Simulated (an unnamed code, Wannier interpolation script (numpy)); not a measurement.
# W: Hall response at cheaper and tighter settings, part 2 of 2

Cheaper and tighter settings are run for W. Which results move, and what do they cost?

unnamed code; PBE, plane waves, spinors with spin–orbit coupling; Wannier interpolation.

So far, spin Hall conductivity: step 4 (Berry-phase sums) -784; step 7 (interpolation on dense meshes) -817.

## 9. The Wannier set

Level of this step: PBE plane-wave DFT on spinors with spin-orbit coupling, PAW potentials; Wannier functions (unnamed code).

The Wannier step is made anew for this run.

Trial orbitals: W 6s, W 6p and W 5d (18 spinor functions). The windows are counted from the Fermi energy of the run before: outer to 39.4 eV above it, frozen to 4.0 eV.

The input, input.yaml:

```yaml
crystal:
  lattice:
    - [-1.582345, 1.582345, 1.582345]
    - [1.582345, -1.582345, 1.582345]
    - [1.582345, 1.582345, -1.582345]
  atoms:
    - { symbol: W, position: [0.0, 0.0, 0.0] }
kpoints:
  mp_grid: { grid: [12, 12, 12] }
scf:
  occupations: { method: fermi_dirac, width: 0.05 }
  n_extra_bands: 14
  max_iter: 120
hamiltonian:
  xc: pbe
magnetization:
  noncollinear: true
  spin_orbit: true
checkpoint:
  read: ck
output:
  wannier:
    kmesh: [8, 8, 8]
    projections:
      - { species: W, l: s, shell: 6 }
      - { species: W, l: p, shell: 6 }
      - { species: W, l: d, shell: 5 }
    seedname: w
    disentanglement: { window: [12.87, 61.98], frozen_window: [12.87, 26.55] }
```

Started as:

```
dft run input.yaml --threads 2 --pin off --max-ram 5120MiB --backend cpu --events-out ev --progress --plain --runs-dir out
```

Numbers of over 12 decimals in the logs are rounded to 6 here.

Output:

```text
[...]
Crystal: 1 atoms, lattice volume = 15.848 Å³
Basis set: ecut = 420 eV, 321 PW (Γ)
Bands: 28, of which v1, the nominal top of the filled ones, is band 14 counted from 1 (13 counted from 0)
Symmetry: 48 space group operations + 48 with time reversal
[...]
k-points: 72 of 1728
Projection manifold: j_resolved (fully-relativistic pseudo-atomic orbitals)
[...]
k-point 0: bands = [... 10 lower, 21.2140, 21.2140, 21.2140, 21.2140, 21.7259, 21.7259, 24.9599, 24.9599, ... 10 higher]
  k-point 1: bands = [... 10 lower, 21.0890, 21.0890, 21.2733, 21.2733, 21.8619, 21.8619, 24.6555, 24.6555, ... 10 higher]
  k-point 2: bands = [... 10 lower, 20.6546, 20.6546, 21.0467, 21.0467, 22.7138, 22.7138, 24.2433, 24.2433, ... 10 higher]
  k-point 71: bands = [... 10 lower, 16.7944, 16.7944, 27.5899, 27.5899, 27.5899, 27.5899, 28.3158, 28.3158, ... 10 higher]
[key lines of the parts left out:]
SCF converged after 2 iterations
Magnetization: |M| = 0.0000 μB,  M = (+0.0000, +0.0000, +0.0000) μB
Free energy (F): -10409.487933 eV
Fermi energy:    22.550454 eV
```

The job ended after 23 s (2 threads of Arm Neoverse V1, shared host; peak memory 1.2 GiB; 39 s of CPU time).

The run warns that some states missed the solver's threshold; the test on the path below shows whether that reached the model.

The run wrote the overlaps, projections and energies for the next step.

## 10. Berry-phase sums

The script again builds its own model from the overlaps and sums it.

The input, berry.in:

```
seed = w
model = projections
fermi_energy = 22.55046
temperature = 100
threads = 2
electrons = 6
meshes = 32 32 32  72 72 72  112 112 112
reduce_mesh = true
outer_window = 12.87 59.06
frozen_window = 12.87 26.55
subspace_iterations = 15
spread_steps = 150
start = atomic
l_leaves_out = 2  # p shells of the metals
broadening = 0.1
bands_file = bands.tsv
path = 0 0 0  0.5 -0.5 0.5  0 -0 0.5  0 0 0  0.25 0.25 0.25  0.5 -0.5 0.5
check_window = 1.5
```

Started as:

```
python berry.py berry.in
```

Output:

```text
Wannier interpolation of Berry-phase quantities

 bands 44, functions 18, k-points 512 (8 8 8), neighbours 12
 states in the outer window: 26 to 34; frozen: 4 to 12
 subspace: Omega_I = 18.5099 A^2 after 15 iterations; least singular value of the projections 4.83e-02; spread descent 17 steps; share on the trial orbitals 0.9912
 total spread 30.2035 A^2
   n      centre (A)                     spread (A^2)
   1    0.0000    0.0000    0.0000     1.9688
   2    0.0000    0.0000    0.0000     1.9688
   3    0.0000    0.0000    0.0000     2.5757
   4    0.0000    0.0000    0.0000     2.5757
   5    0.0000    0.0000    0.0000     2.5758
   6    0.0000    0.0000    0.0000     2.5758
[...]
sums are averaged over 96 operations of the point group (48 with time reversal)
 Fermi level of the model for 6 electrons at 100 K: 22.6514 eV (+101 meV from the typed one)

 bands on the path within 1.5 eV of the Fermi level: miss against the run's own, r.m.s. 3.2 meV, largest 10 meV (308 levels)
 model ready after 17 s

 anomalous Hall conductivity at the Fermi level (S/cm)
   mesh            T = 0: yz          zx          xy    |  T: yz          zx          xy       seconds   points summed
   32   32   32          0.0         0.0         0.0  |         0.0         0.0         0.0       9.5     32768
   72   72   72          0.0         0.0         0.0  |         0.0         0.0         0.0       5.4     17920
  112  112  112          0.0         0.0         0.0  |         0.0         0.0         0.0      15.1     53248
 mesh 32 32 32: spin Hall z:xy x:yz y:zx    -826.7    -826.7    -826.7; orbital    4424.7    4424.7    4424.7; Nernst   0.000   0.000   0.000
 mesh 72 72 72: spin Hall z:xy x:yz y:zx    -828.0    -828.0    -828.0; orbital    4425.3    4425.3    4425.3; Nernst   0.000   0.000   0.000
 mesh 112 112 112: spin Hall z:xy x:yz y:zx    -823.3    -823.3    -823.3; orbital    4426.1    4426.1    4426.1; Nernst   0.000   0.000   0.000
 largest part removed by the averaging on the shifted mesh 32 32 32 (noise of model and mesh): ahc 0, shc 6, ohc 30

 at the Fermi level, T = 100 K: states below 5.999, density of states 0.370 /eV a cell
[...]
plasma energies xx yy zz (eV):    6.956    6.956    6.956
[...]
spin Hall conductivity ((hbar/e) S/cm); rows current, columns field
   x         0.0        0.0        0.0
             0.0        0.0     -823.3
             0.0      823.3        0.0
   y         0.0        0.0      823.3
             0.0        0.0        0.0
          -823.3        0.0        0.0
   z         0.0     -823.3        0.0
           823.3        0.0        0.0
             0.0        0.0        0.0
 orbital (atom-centred) Hall conductivity ((hbar/e) S/cm); rows current, columns field
   x         0.0        0.0        0.0
             0.0        0.0     4426.1
             0.0    -4426.1        0.0
   y         0.0        0.0    -4426.1
             0.0        0.0        0.0
          4426.1        0.0        0.0
   z         0.0     4426.1        0.0
         -4426.1        0.0        0.0
             0.0        0.0        0.0
[...]
done after 47 s
```

Elapsed: 47 s, on 2 threads; peak memory 0.92 GiB; 79 s of CPU time.

Counting electrons on the dense mesh moves the Fermi energy by +101 meV from the typed one; the mesh and smearing of the self-consistent run and the miss of the model all enter. All sums of the script use the moved value.

The model follows the run's bands within 1.5 eV of the Fermi energy to 3.2 meV r.m.s. and 10 meV at worst, inside the 50 and 400 meV that were set as limits.

On the meshes from coarse to fine the spin Hall component z:xy at 100 K reads -827, -828 and -823 (hbar/e) S/cm. The last step changes it by under 1 %, so at the Fermi energy the sum has settled for this model.

## 11. Side by side

```csv
run,spin Hall conductivity ((hbar/e) S/cm),"miss along the path near the Fermi energy, r.m.s. (eV)",core-minutes
"420 eV, SCF 8×8×8, Wannier 5×5×5",-784,0.0468,1.4
"420 eV, SCF 9×9×9, Wannier 6×6×6",-817,0.0117,1.8
"420 eV, SCF 12×12×12, Wannier 8×8×8",-823,0.00322,2.5
```

The runs together, line z:xy. The spin Hall conductivity, z:xy by shift of the Fermi energy, zero at the neutral filling; values in (hbar/e) S/cm:

```csv
shift of the Fermi energy (eV),"420 eV, SCF 8×8×8, Wannier 5×5×5","420 eV, SCF 9×9×9, Wannier 6×6×6","420 eV, SCF 12×12×12, Wannier 8×8×8"
-1.4,-762,-710,-711
-1.2,-927,-902,-904
-1.0,-1053,-1030,-1037
-0.8,-1100,-1098,-1109
-0.6,-1028,-1031,-1045
-0.4,-953,-964,-978
-0.2,-869,-894,-901
0.0,-784,-817,-823
0.2,-690,-747,-738
0.4,-575,-628,-605
0.6,-488,-527,-499
0.8,-424,-446,-424
1.0,-378,-392,-364
1.2,-344,-350,-325
1.4,-313,-313,-289
```

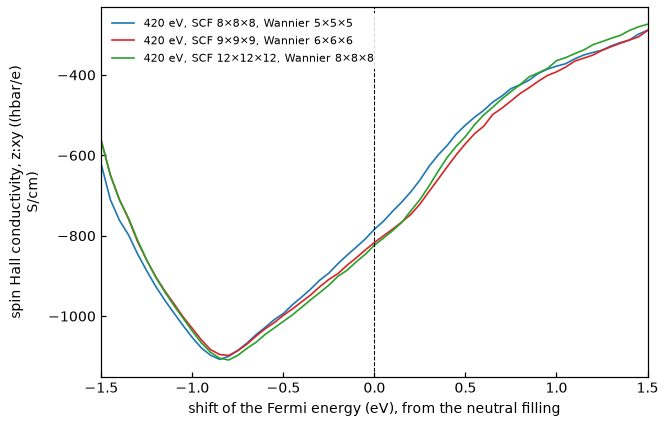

Spin Hall conductivity, z:xy, plotted against shift of the Fermi energy.

## 12. What came out

```
spin Hall conductivity z:xy, 420 eV, SCF 8×8×8, Wannier 5×5×5    : -784 (hbar/e) S/cm
spin Hall conductivity z:xy, 420 eV, SCF 9×9×9, Wannier 6×6×6    : -817 (hbar/e) S/cm
spin Hall conductivity z:xy, 420 eV, SCF 12×12×12, Wannier 8×8×8 : -823 (hbar/e) S/cm
```

**Reading.** From the first to the last of the runs compared the spin Hall conductivity goes from -784 to -823 (hbar/e) S/cm, at 1.7 times the cost; the last two runs agree within 1 %. The key l_leaves_out is set in some of the runs alone, so the orbital Hall values in their logs rest on different operators. Only the intrinsic part is computed; wherever there are carriers, scattering adds side-jump and skew parts of either sign.

[Logs and program files are shortened in this print: banners, set-up blocks, solver, clock and traceback lines can be left out without a mark of their own.]

[Logs are printed without paths, hosts, clocks, repeated set-up lines and the standing remarks that a program may print on its own settings, such as how far it seeks lower states.]

[Hosts, paths, dates, database ids (printed as entryN), source tags and the programs' standing remarks are cut or masked in the printed files.]

[Where a cell is said to come from a database of computed structures, the database is the Materials Project.]

[Lattice constants of own cells that a recipe calls measured were typed without a cited source.]
